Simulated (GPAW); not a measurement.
# Band structure of CsPbCl₃

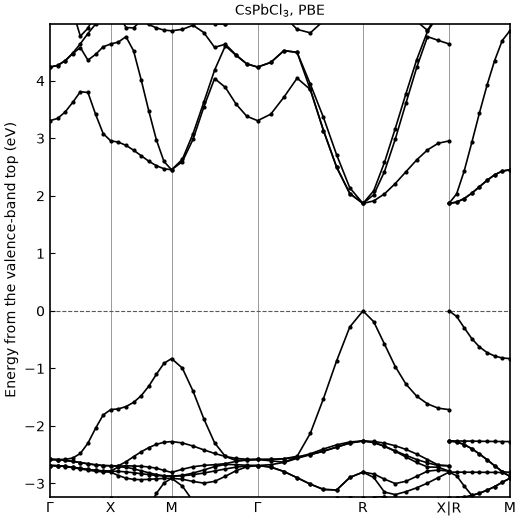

CsPbCl₃, cubic, space group Pm3̄m (No. 221), a = 5.605 Å. These bands were calculated in GPAW with the PBE functional (a plane-wave cutoff of 450 eV). Dots are the computed points. Zero is the top of the valence band.

Both band edges lie at R on this path. The smallest gap on the path, 1.87 eV, is a vertical one to within 0.01 eV. Gaps from PBE tend to fall short of measured ones, often by a third or more. The run leaves out spin–orbit coupling, which for Pb splits and shifts bands noticeably.

| point | highest filled (eV) | lowest empty (eV) | difference (eV) |
| --- | --- | --- | --- |
| Γ | −2.58 | 3.31 | 5.89 |
| X | −1.72 | 2.95 | 4.67 |
| M | −0.83 | 2.45 | 3.28 |
| R | 0.00 | 1.87 | 1.87 |

Wall times in the study that this comes from, which may hold more runs than are used here (GPAW, PBE, CsPbCl3, 5 atoms, cutoff 450 eV), all on 4 MPI ranks of Arm Neoverse V1, shared host:

| run | k-mesh | wall time |
| --- | --- | --- |
| SCF | 4×4×4 | 12 s |
| bands | – | 35 s |

Each time is that of one step. Some steps read the files of earlier runs, which need not all be listed here.
